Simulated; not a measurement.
**MgBr2: single-point calculation**

MgBr2 (P-3m1, 3 atoms in the cell), computed with DFT, PBE, plane waves, PAW, spin-polarised.

The structure derives from an entry of the Crystallography Open Database. Figures and captions count atoms from 1; the log counts them from 0 in places.

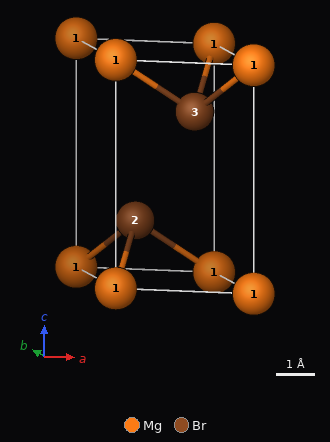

**Figure 1.** The input geometry (ball-and-stick view of the cell of the calculation, seen slightly off an axis; atoms are numbered from 1 in the order of the input). An atom can appear more than once, as a periodic image. Near neighbours in the periodic cell (some may lie outside the picture): Mg has 6 Br at 2.67 Å; Br has 3 Mg at 2.67 Å.

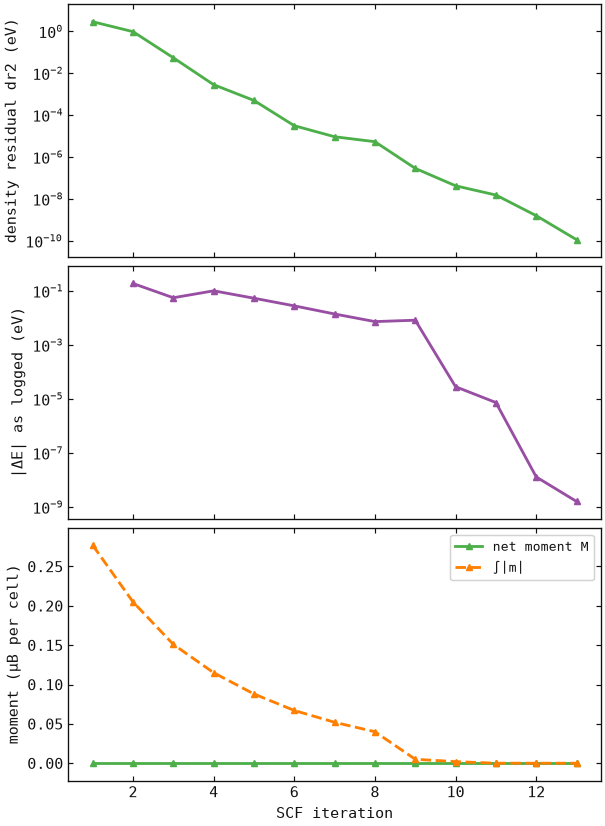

**Figure 2.** Convergence of the self-consistent field: density residual dr2, size of the energy change and magnetic moment against the SCF iteration. The residual falls at every step. The net moment stays at 0.0 μB per cell, and ∫|m| falls to zero.

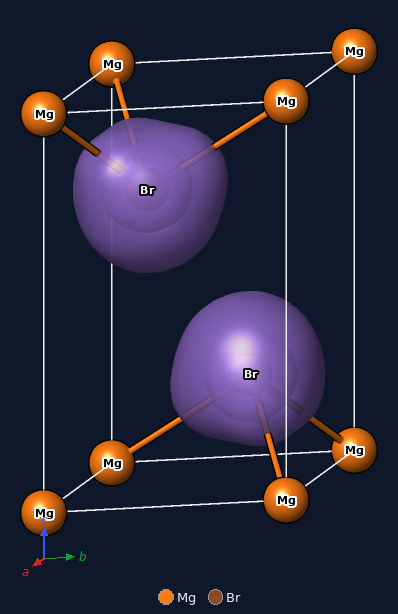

**Figure 3.** Isosurface of the electron localisation function at 0.8 (purple), seen slightly off an axis. Only the valence region is drawn (cores and ρ < 0.01 e/Å³ removed). Sticks mark near contacts. The outline is the cell set on symmetry axes. Profiles from the grid: Mg–Br (2.67 Å): the ELF is about 0.80 at the midpoint, which marks ionic bonding with no shared pair. Core electrons are frozen (PAW), so the fields are smoothed inside the atomic spheres.

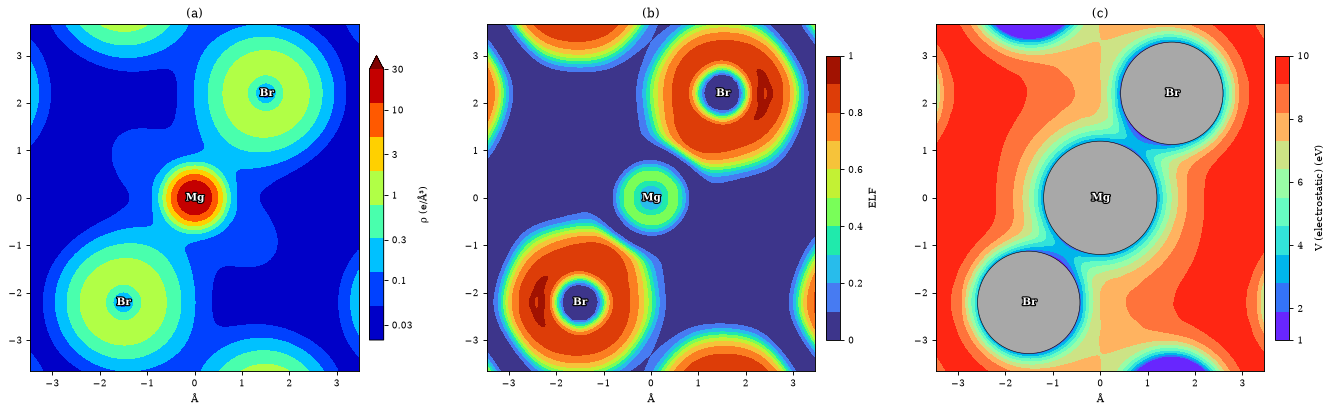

**Figure 4.** (a) valence electron density; (b) electron localisation function; (c) electrostatic potential (local pseudopotential plus Hartree) felt by an electron on the (110) plane of the conventional cell. Grey discs, where drawn, cover atomic cores. Atoms in the plane: Mg and Br. Mg–Br (2.67 Å): ρ is about 0.29 e/Å³ halfway; the ELF is about 0.80 at the midpoint, which marks two separate closed shells. Away from the nuclei the density in this plane falls to 0.006 e/Å³ at its lowest. Outside the cores the potential energy rises away from the atoms and is highest about 2.2 Å from the nearest atoms; outside the discs it spans about 8 eV, and its zero is arbitrary.

These pictures come from the run below.

Input file
```yaml
crystal:
  lattice:
    - [3.819751626826, 0.0, 0.0]
    - [-1.909875813413, 3.308001944978, 0.0]
    - [0.0, 0.0, 6.2280850833]
  atoms:
    - { symbol: Mg, position: [0.0, 0.0, 0.0], spin: 0.5 }
    - { symbol: Br, position: [0.3333333333333, 0.6666666666667, 0.2423134968], spin: -2.0 }
    - { symbol: Br, position: [0.6666666666667, 0.3333333333333, 0.7576865032], spin: -0.5 }
basis:
  ecutwfc: 420
  ecutrho_ratio: 4
kpoints:
  mp_grid: { grid: [10, 10, 6] }
hamiltonian:
  xc: pbe
scf:
  occupations: { method: gaussian, width: 0.05 }
output:
  forces: true
  stress: true
  write_density: true
  write_potential: true
  elf: true
  volumetric_format: npy
magnetization:
  spin_polarized: true
```

Run as:
```bash
dft run input.yaml --threads 4 --pin off --max-ram 9216MiB --backend cpu --events-out ev --progress --plain --runs-dir out
```

Output
```
Engine: dft, aarch64-unknown-linux-gnu
Pseudopotentials: kind: paw
Pseudopotential: Mg, paw, valence charge 10, recommended cutoff 420 eV (normal), Mg.paw
Pseudopotential: Br, paw, valence charge 7, recommended cutoff 420 eV (normal), Br.paw
Functional definition: PBE
  parameter kappa = 0.804
  parameter beta = 0.06672455060314922
  exchange = pbe_x(kappa = kappa, mu = beta*pi^2/3)
  correlation = pbe_c(beta = beta)
Crystal: 3 atoms, lattice volume = 78.697 Å³
Basis set: ecut = 420 eV, 1545 PW (Γ), exchange–correlation on 54×54×90 points (8 copies of the dense FFT grid, shifted against one another)
Bands: 18, of which v1, the nominal top of the filled ones, is band 12 counted from 1 (11 counted from 0)
Symmetry: 6 space group operations
Space group: P3m1 (ITA 156), of the structure as read, at distance tolerance 4.3e-5 Å
Magnetic group: BNS 156.49 (UNI 1279), of the structure as read, at distance tolerance 4.3e-5 Å
k-points: 72 of 600 (time reversal used)
Non-local potential: Mg, projectors of the file, l = 0: 3, l = 1: 2, l = 2: 1
Non-local potential: Br, projectors of the file, l = 0: 2, l = 1: 2, l = 2: 2
PAW form: soft (Blöchl's): semilocal exchange-correlation on the pseudo side does not see the compensation charge
PAW one-centre angular grid: Mg, 110 points (default); XC on 64 Gauss nodes
PAW one-centre angular grid: Br, 110 points (default); XC on 64 Gauss nodes
Initial density: superposition of atomic densities (chi_scale 0.1, normalization cell, long waves kept (reshape's long-wave potential 0.15 eV rms))
Starting moments: Σ|m| = 3 μB on 3 of 3 sites
Initial wavefunctions: pseudopotential atomic-orbital guess
Functional: x = pbe(κ = 0.804, μ = 0.2195149727645171), c = pbe(β = 0.06672455060314922)
SCF iter   1: F=—  HF=-7494.668653 eV  |F-HF|=—  |Δ(HF+E_count)|=         —  Δρ=5.76e-2 (↑3.18e-2 ↓5.76e-2)  dr2=2.78e0  dr2_m=1.22e0  M=0.000 μB ∫|m|=0.277 μB  β_m=0.30  ethr=3.10e-3  ⟨swp⟩=6.2  Hψ=15683  notcnv=0
preconditioner: auto → Resta (q_TF=auto, 2.238 Å⁻¹)  ε∞=2.8  [insulator: Δε(μ)=3.038 eV  Ē_g=12.314 eV  σ=0.050 eV  W_gap=1.00  n_scr=22 (ndim 8)  ℏωp=16.7 eV  f_vac=0.016  D(μ)=0.00/eV (n_scr^D=0)  ε∞_Penn≈2.8]
spin=Collinear: Resta preconditioning applied to the charge; magnetization (m = ρ↑ − ρ↓) channel mixes plain (no charge-response kernel on spin).
SCF iter   2: F=—  HF=-7494.482178 eV  |F-HF|=—  |Δ(HF+E_count)|=   1.86e-1  Δρ=3.91e-2 (↑2.41e-2 ↓3.91e-2)  dr2=9.35e-1  dr2_m=6.23e-1  M=0.000 μB ∫|m|=0.205 μB  β_m=0.30  ethr=3.10e-3  ⟨swp⟩=3.1  Hψ=5112  notcnv=0  defer=194
SCF iter   3: F=—  HF=-7494.427099 eV  |F-HF|=—  |Δ(HF+E_count)|=   5.51e-2  Δρ=2.19e-2 (↑2.09e-2 ↓2.19e-2)  dr2=5.30e-2  dr2_m=3.18e-1  M=0.000 μB ∫|m|=0.151 μB  β_m=0.30  ethr=3.10e-3  ⟨swp⟩=3.7  Hψ=5329  notcnv=0  defer=199
SCF iter   4: F=—  HF=-7494.526718 eV  |F-HF|=—  |Δ(HF+E_count)|=   9.96e-2  Δρ=1.53e-2 (↑1.53e-2 ↓1.49e-2)  dr2=2.75e-3  dr2_m=1.63e-1  M=0.000 μB ∫|m|=0.115 μB  β_m=0.30  ethr=2.21e-4  ⟨swp⟩=2.4  Hψ=5168  notcnv=0  defer=204
SCF iter   5: F=—  HF=-7494.579723 eV  |F-HF|=—  |Δ(HF+E_count)|=   5.30e-2  Δρ=1.09e-2 (↑1.09e-2 ↓1.07e-2)  dr2=4.87e-4  dr2_m=8.37e-2  M=0.000 μB ∫|m|=0.088 μB  β_m=0.30  ethr=1.15e-5  ⟨swp⟩=2.0  Hψ=4245  notcnv=0  defer=204
SCF iter   6: F=—  HF=-7494.607282 eV  |F-HF|=—  |Δ(HF+E_count)|=   2.76e-2  Δρ=7.74e-3 (↑7.74e-3 ↓7.72e-3)  dr2=3.03e-5  dr2_m=4.31e-2  M=0.000 μB ∫|m|=0.067 μB  β_m=0.30  ethr=2.03e-6  ⟨swp⟩=2.3  Hψ=4752  notcnv=0  defer=204
SCF iter   7: F=—  HF=-7494.621117 eV  |F-HF|=—  |Δ(HF+E_count)|=   1.38e-2  Δρ=5.56e-3 (↑5.56e-3 ↓5.54e-3)  dr2=9.01e-6  dr2_m=2.22e-2  M=0.000 μB ∫|m|=0.052 μB  β_m=0.30  ethr=1.26e-7  ⟨swp⟩=3.1  Hψ=5178  notcnv=0  defer=204
Mixer restart at iter 7: flushing history
spin-set hold released at iteration 7 (site moments contracting): the magnetisation degrees of freedom join the quasi-Newton model from the next iteration; the mixer history was flushed
SCF iter   8: F=—  HF=-7494.628330 eV  |F-HF|=—  |Δ(HF+E_count)|=   7.21e-3  Δρ=4.01e-3 (↑4.01e-3 ↓3.99e-3)  dr2=5.23e-6  dr2_m=1.15e-2  M=0.000 μB ∫|m|=0.040 μB  β_m=0.65  ethr=3.75e-8  ⟨swp⟩=3.0  Hψ=5190  notcnv=0  defer=204
SCF iter   9: F=—  HF=-7494.636447 eV  |F-HF|=—  |Δ(HF+E_count)|=   8.12e-3  Δρ=1.54e-4 (↑1.44e-4 ↓1.54e-4)  dr2=2.79e-7  dr2_m=1.60e-5  M=0.000 μB ∫|m|=0.005 μB  β_m=0.82  ethr=2.18e-8  ⟨swp⟩=4.4  Hψ=6307  notcnv=0  defer=204
SCF iter  10: F=—  HF=-7494.636475 eV  |F-HF|=—  |Δ(HF+E_count)|=   2.79e-5  Δρ=5.49e-5 (↑5.49e-5 ↓5.40e-5)  dr2=4.11e-8  dr2_m=2.13e-6  M=0.000 μB ∫|m|=0.002 μB  β_m=0.91  ethr=1.16e-9  ⟨swp⟩=3.0  Hψ=5409  notcnv=0  defer=204
SCF iter  11: F=—  HF=-7494.636482 eV  |F-HF|=—  |Δ(HF+E_count)|=   7.25e-6  Δρ=2.90e-6 (↑2.22e-6 ↓2.90e-6)  dr2=1.49e-8  dr2_m=3.35e-9  M=0.000 μB ∫|m|=0.000 μB  β_m=0.92  ethr=1.71e-10  ⟨swp⟩=17.8  Hψ=25000  notcnv=0
SCF iter  12: F=—  HF=-7494.636482 eV  |F-HF|=—  |Δ(HF+E_count)|=   1.27e-8  Δρ=7.85e-7 (↑7.85e-7 ↓7.35e-7)  dr2=1.54e-9  dr2_m=2.61e-10  M=0.000 μB ∫|m|=0.000 μB  β_m=0.91  ethr=6.20e-11  ⟨swp⟩=8.2  Hψ=13401  notcnv=0
SCF iter  13: F=-7494.636482 eV  HF=-7494.636482 eV  |F-HF|=2.43e-10  |Δ(HF+E_count)|=   1.57e-9  Δρ=2.29e-7 (↑2.29e-7 ↓2.16e-7)  dr2=1.10e-10  dr2_m=2.16e-11  M=0.000 μB ∫|m|=0.000 μB  ethr=6.42e-12  ⟨swp⟩=7.8  Hψ=12305  notcnv=0
SCF 1 converged in 13 iterations: F = -7494.636482 eV  dr2 = 1.10e-10
  greatest PAW one-centre occupation: 1.000 electrons in one spin orbital (limit 2), on the Mg atom at site 0 (counted from 0), in its partial waves of l = 0
WARN: the starting moments were not kept: the SCF closed with an absolute magnetisation of 4.8e-6 μB, where they sum to 3 μB in size (3 sites). That is at most 0.1 of that sum. Measured as dr2_m measures the in/out step, that magnetisation stands 2.1e-12 eV from none, at or under the dr2_threshold of 1.0e-7 eV: it is no larger than a step whose dr2_m would equal this threshold. The system may hold no moment; this SCF shows only that its start led to no more than that. To try another start: raise the starting moments (crystal.atoms[].spin, magnetization.per_species, magnetization.initial_magnetization, or on a non-collinear deck that types none of these the spinor_matrix: blocks that start its atoms; where the total moment is fixed, keep their sum and leave initial_magnetization as it is; typed ones take the place of any that the run laid by itself, positive ones on a crystal's lanthanoids without a Hubbard term where scf.initial_density.shell_occupations: [] is typed) or, if the notice of its spin-set hold's release reads "site moments contracting" or "site moments show no strong build", lengthen the hold (scf.mixing.spin_hold: { on: { confirm: 4 } }). Each may lead to a state that holds a moment. A second SCF, from the converged charge density, with the starting moments and any scf.initial_density.shell_occupations laid on it anew, would have followed, and was not run: the deck does not ask for one (magnetization.retry_lost_moments is false, the default). To let it run, set magnetization.retry_lost_moments: true and run the deck again, where that key's refused combinations let it; where memory then withholds it, that run's warning says so.
SCF converged after 13 iterations
Magnetization: 0.0000 μB (12.0000 up, 12.0000 down)
Absolute magnetization: 0.0000 μB (∫|ρ↑−ρ↓|, with the PAW one-centre terms)
Spin contamination: 0.0000 ħ² per cell (⟨S²⟩ above its minimum at these occupations)
Per-site moments (μB) at R_I (Å): [(4.400130307373786e-7, 1.1023117460574092), (-1.3967947766904907e-8, 1.1023117460574092), (-1.4680448253303948e-8, 1.1023117460574092)]
Free energy (F): -7494.636482 eV
Harris-Foulkes:  -7494.636482 eV  (|F-HF|=2.43e-10)
Internal energy: -7494.636482 eV  (E = F + TS)
E sigma→0 (E₀):  -7494.636482 eV
Fermi energy:    5.068976 eV
--- Per-component energies (eV) ---
  E_band       = -398.857268
  E_kinetic    = 344.502812
  E_local      = -2363.908895  (includes V_loc(G=0)·N_el)
  E_nonlocal   = 236.199898
  E_hartree    = 841.247113
  E_xc         = -559.067289
  E_vxc        = -245.952098  (∫ρ·V_xc dr)
  E_paw        = -4786.190357  (= ΣΔE_a)
  E_vpaw       = -52.193083  (= ΣTr[D̂ρ^β])
  E_aug_tail   = -0.000006  (compensation charges beyond the density's cutoff)
  E_ewald      = -1207.419756
  E_smearing   = -0.000000  (= −TS)
  E_closure    = 0.000000  (closes the sum)
  Σ components = -7494.636482   (vs F -7494.636482, Δ=0.00e0)
--- Forces (eV/Å), atoms counted from 1 ---
  atom   1  Mg    -0.00000000     0.00000000    -0.00000235
  atom   2  Br     0.00000000     0.00000000    -0.00698076
  atom   3  Br     0.00000000    -0.00000000     0.00698409
  max |Σ_I F_I| component: 9.72e-7 eV/Å
--- Stress (GPa, compression-positive) ---
        1.757414       0.000000      -0.000000
        0.000000       1.757414      -0.000000
       -0.000000       0.000000       1.799418
  P = ⅓ Tr σ = 1.7714 GPa (17.714 kbar)
--- Band table (eV; the first three rows and the last of 144) ---
  k-point 0 ↑: bands = ["-71.4884", "-38.2429", "-38.2411", "-38.2411", "-11.0266", "-10.3393", "-0.6176", "2.3085", "2.3085", "2.7260", "2.7260", "2.8975", "7.2404", "8.8123", "11.7726", "11.7726", "12.5735", "13.0932"]
  k-point 1 ↑: bands = ["-71.4884", "-38.2429", "-38.2411", "-38.2411", "-10.9972", "-10.3776", "-0.4713", "2.3273", "2.3273", "2.5821", "2.7060", "2.7060", "7.5410", "8.8354", "11.7164", "11.7164", "12.5651", "12.9809"]
  k-point 2 ↑: bands = ["-71.4884", "-38.2429", "-38.2411", "-38.2411", "-10.9243", "-10.4681", "-0.0903", "1.9199", "2.3727", "2.3727", "2.6582", "2.6582", "8.1334", "8.8603", "11.6226", "11.6226", "12.5828", "12.7771"]
  k-point 71 ↓: bands = ["-71.4883", "-38.2436", "-38.2430", "-38.2423", "-10.2457", "-10.2069", "-0.2520", "0.0605", "0.2966", "0.8579", "2.2893", "2.3555", "9.4225", "10.2121", "10.4320", "12.3592", "12.8355", "13.1096"]
```

File rho_z.tsv
```
# z_ang	rho[e/angstrom^3]	rho_spin[e/angstrom^3]
# format = dft-planar-average/11
# lattice	3.819751627	0.000000000	0.000000000
# lattice	-1.909875813	3.308001945	0.000000000
# lattice	0.000000000	0.000000000	6.228085083
# sites	3
# site	12	0.000000000	0.000000000	0.000000000
# site	35	0.000000000	2.205334630	1.509149075
# site	35	1.909875813	1.102667315	4.718936008
0.000000	1.091409e0	3.116301e-8
0.138402	9.567344e-1	6.096175e-8
0.276804	6.532908e-1	1.205124e-7
0.415206	3.795815e-1	1.951109e-7
0.553608	2.495862e-1	2.674978e-7
0.692009	2.394986e-1	3.322108e-7
0.830411	2.767491e-1	3.815247e-7
0.968813	3.160482e-1	3.926562e-7
1.107215	3.401348e-1	3.356826e-7
1.245617	3.465444e-1	1.917199e-7
1.384019	3.424687e-1	-2.384085e-8
1.522421	3.357682e-1	-2.512303e-7
1.660823	3.295282e-1	-4.136311e-7
1.799225	3.206568e-1	-4.645748e-7
1.937626	3.006853e-1	-4.168825e-7
2.076028	2.627548e-1	-3.309435e-7
2.214430	2.101627e-1	-2.660060e-7
2.352832	1.549252e-1	-2.383486e-7
2.491234	1.080091e-1	-2.273516e-7
2.629636	7.364363e-2	-2.107029e-7
2.768038	5.089310e-2	-1.840284e-7
2.906440	3.735655e-2	-1.551865e-7
3.044842	3.107954e-2	-1.311925e-7
3.183243	3.107955e-2	-1.125876e-7
3.321645	3.735658e-2	-9.787022e-8
3.460047	5.089314e-2	-8.870793e-8
3.598449	7.364368e-2	-8.844323e-8
3.736851	1.080091e-1	-9.710717e-8
3.875253	1.549252e-1	-1.112869e-7
4.013655	2.101628e-1	-1.290810e-7
4.152057	2.627548e-1	-1.494581e-7
4.290459	3.006854e-1	-1.645351e-7
4.428861	3.206569e-1	-1.605462e-7
4.567262	3.295283e-1	-1.323874e-7
4.705664	3.357683e-1	-9.190046e-8
4.844066	3.424687e-1	-5.839984e-8
4.982468	3.465445e-1	-4.380103e-8
5.120870	3.401348e-1	-4.583401e-8
5.259272	3.160482e-1	-5.217258e-8
5.397674	2.767490e-1	-4.981712e-8
5.536076	2.394985e-1	-3.225638e-8
5.674478	2.495861e-1	-4.338330e-9
5.812879	3.795814e-1	1.917739e-8
5.951281	6.532907e-1	2.761267e-8
6.089683	9.567343e-1	2.600898e-8
```

File v_z.tsv
```
# z_ang	v_es[eV]	v_tot_up[eV]	v_tot_dn[eV]
# format = dft-planar-average/11
# xc	pbe
# density_cutoff_ev	1680
# datasets	Mg=:simpson_from_first_knot:soft	Br=:simpson_from_first_knot:soft
# lattice	3.819751627	0.000000000	0.000000000
# lattice	-1.909875813	3.308001945	0.000000000
# lattice	0.000000000	0.000000000	6.228085083
# sites	3
# site	12	0.000000000	0.000000000	0.000000000
# site	35	0.000000000	2.205334630	1.509149075
# site	35	1.909875813	1.102667315	4.718936008
0.000000	-2.716781e0	-1.125045e1	-1.125045e1
0.138402	-2.272210e0	-1.083448e1	-1.083448e1
0.276804	-1.093579e0	-9.732918e0	-9.732914e0
0.415206	4.055316e-1	-8.349572e0	-8.349565e0
0.553608	1.677498e0	-7.224001e0	-7.223990e0
0.692009	2.002637e0	-7.117953e0	-7.117941e0
0.830411	1.054461e0	-8.379440e0	-8.379430e0
0.968813	-6.660040e-1	-1.055397e1	-1.055396e1
1.107215	-2.419644e0	-1.292499e1	-1.292499e1
1.245617	-3.749526e0	-1.484302e1	-1.484302e1
1.384019	-4.464066e0	-1.592816e1	-1.592816e1
1.522421	-4.483511e0	-1.597710e1	-1.597711e1
1.660823	-3.777615e0	-1.490692e1	-1.490694e1
1.799225	-2.338069e0	-1.278355e1	-1.278357e1
1.937626	-2.167241e-1	-9.811380e0	-9.811399e0
2.076028	2.382395e0	-6.380968e0	-6.380986e0
2.214430	4.971734e0	-3.037895e0	-3.037912e0
2.352832	6.948089e0	-3.193429e-1	-3.193624e-1
2.491234	8.075298e0	1.554135e0	1.554116e0
2.629636	8.696384e0	2.878534e0	2.878522e0
2.768038	9.109455e0	3.901494e0	3.901487e0
2.906440	9.350516e0	4.589143e0	4.589141e0
3.044842	9.460235e0	4.931392e0	4.931387e0
3.183243	9.460236e0	4.931392e0	4.931388e0
3.321645	9.350519e0	4.589139e0	4.589142e0
3.460047	9.109459e0	3.901486e0	3.901487e0
3.598449	8.696388e0	2.878524e0	2.878523e0
3.736851	8.075304e0	1.554124e0	1.554121e0
3.875253	6.948096e0	-3.193502e-1	-3.193552e-1
4.013655	4.971741e0	-3.037900e0	-3.037905e0
4.152057	2.382402e0	-6.380972e0	-6.380976e0
4.290459	-2.167165e-1	-9.811383e0	-9.811387e0
4.428861	-2.338061e0	-1.278355e1	-1.278355e1
4.567262	-3.777608e0	-1.490692e1	-1.490692e1
4.705664	-4.483504e0	-1.597709e1	-1.597710e1
4.844066	-4.464061e0	-1.592816e1	-1.592816e1
4.982468	-3.749522e0	-1.484302e1	-1.484302e1
5.120870	-2.419640e0	-1.292498e1	-1.292499e1
5.259272	-6.660013e-1	-1.055396e1	-1.055396e1
5.397674	1.054462e0	-8.379431e0	-8.379433e0
5.536076	2.002638e0	-7.117945e0	-7.117945e0
5.674478	1.677498e0	-7.223994e0	-7.223992e0
5.812879	4.055316e-1	-8.349568e0	-8.349566e0
5.951281	-1.093579e0	-9.732915e0	-9.732914e0
6.089683	-2.272210e0	-1.083448e1	-1.083448e1
```

Summary

| quantity | value |
| --- | --- |
| outcome | converged |
| space group (tolerance 0.01 Å) | P-3m1 (164) |
| electrons treated | 24 |
| free energy | −7494.6365 eV |
| Fermi energy | 5.069 eV |
| gap on the k-point mesh | 4.34 eV |
| net moment of the cell | 0.00 μB |
| integrated absolute moment | 0.00 μB |
| pressure | 1.77 GPa |
| largest force (length of the vector) | 0.007 eV/Å |
| hardware | 4 threads of Arm Neoverse V1, 24 GiB of memory available, shared host |
| wall time | 12 s (CPU time 47 s) |
| peak memory | 0.51 GiB |

Notes

Settings chosen away from the usual ones: magnetization = {"spin_polarized": true}, hamiltonian.xc = "pbe". The program warns: some starting moments were not kept.
